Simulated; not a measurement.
# Magnetic order in a calculation of SrMnO₃

SrMnO₃ (space group P6₃mc, No. 186). Collinear spins, PBEsol+U. Red arrows stand for moments up, blue ones for moments down; the arrows' direction in space is only a way to draw them. Other atoms are drawn small. Thin lines mark a cell that repeats in the calculation.

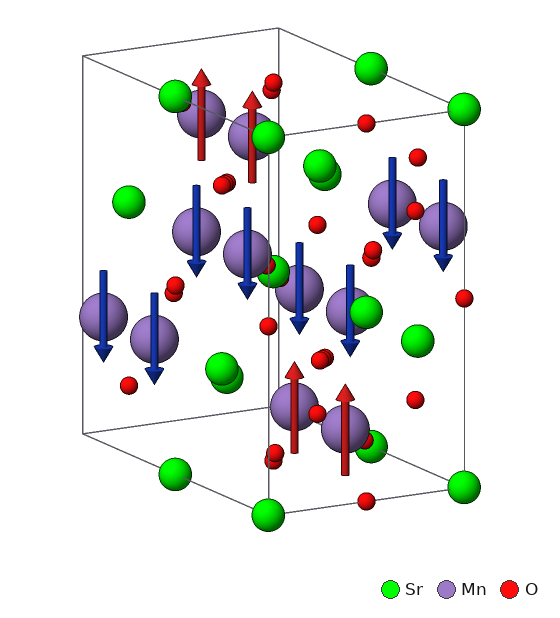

The Mn atoms carry 2.59 μB each, as the program attributes them to the atoms. Counted once each, as many moments point up as down, so the order is antiferromagnetic; the picture shows some atoms more than once. Seen from any one Mn atom, the one Mn at 2.49 Å is parallel; of the 3 Mn at 3.76 Å, 1 is parallel and 2 antiparallel; of the 6 Mn at 5.45 Å, 2 are parallel and 4 antiparallel. One run doesn't tell whether another order has a lower energy.

The run (SCF, PBEsol+U, spin-polarised, SrMnO3, 40 atoms, k-mesh 6×3×4, cutoff 420 eV) took 5.2 s on 1 × NVIDIA GB200 with 32 threads of Arm Neoverse V2, shared host.
